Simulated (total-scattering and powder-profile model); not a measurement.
# Sr₂SiS₄: G(r) from the crystal structure

Sr₂SiS₄, monoclinic, space group P2₁/m (No. 11), with a = 6.609 Å, b = 6.660 Å, c = 8.262 Å and β = 108.2° (computed by DFT). G(r) = 4πr(ρ(r) − ρ₀) was simulated for X-rays from the atoms' positions and thermal motion, cut at Q = 18 Å⁻¹ as a measurement would be.

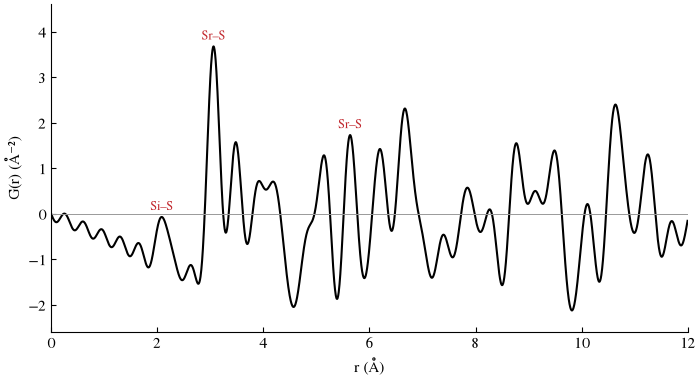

Si–S pairs make the first peak, at 2.08 Å. In the structure Si has four S neighbours at 2.12 Å. Next come Sr–S pairs at 2.96 to 3.16 Å. With X-rays a pair counts by the product of its electrons: Sr–Sr weighs 7.4 times as much as Si–Si. Below the first distance there are no pairs, so G(r) falls along −4πρ₀r, here with ρ₀ = 0.041 atoms/Å³; the ripples on that line and between the peaks come from the cut at Q = 18 Å⁻¹.

| pair | distance (Å) | neighbours per first atom |
| --- | --- | --- |
| Si–S | 2.12 | 4 |
| Sr–S | 2.96 to 3.16 | 6 |
| S–S | 3.30 to 3.59 | 3.5 |
| Sr–S | 3.46 to 3.51 | 2 |
| Sr–Si | 3.52 | 1 |
| Sr–Si | 3.71 | 0.5 |
| Sr–S | 3.80 | 0.5 |
